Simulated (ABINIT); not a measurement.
# BeS: electron bands

BeS, cubic, space group F4̄3m (No. 216), a = 4.850 Å. The bands below were taken from a PBE calculation by ABINIT (a plane-wave cutoff of 1034 eV). Dots are the computed points. Zero is the top of the valence band.

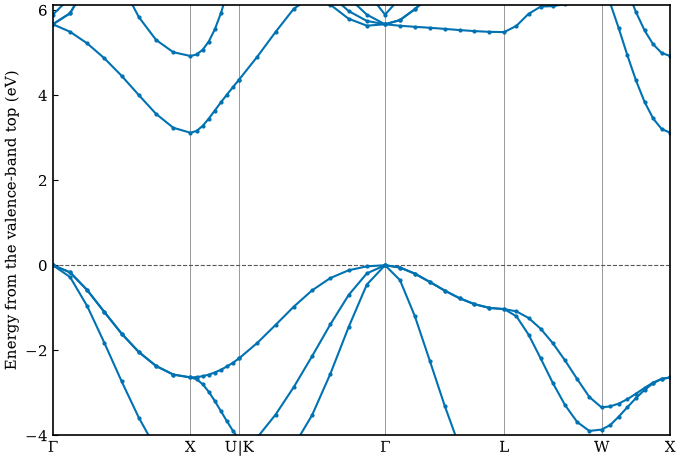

**Where on the path does the valence band peak?** At Γ.

**Where is the bottom of the conduction band?** At X.

**Is the gap on this path direct, and how large is it?** Indirect, 3.11 eV; the smallest vertical gap is 5.66 eV.

Gaps from PBE tend to fall short of measured ones, often by a third or more.

Measured cost of this study's runs, whether or not they are used above (ABINIT, PBE, BeS, 2 atoms, cutoff 38 Ha), all on 1 thread of Intel Xeon Platinum 8375C at 2.90GHz (Ice Lake), shared host:

| run | k-mesh | wall time |
| --- | --- | --- |
| SCF | 8×8×8 | 21 s |
| bands | – | 18 s |

Each time is that of one step. Some steps read the files of earlier runs, which need not all be listed here.
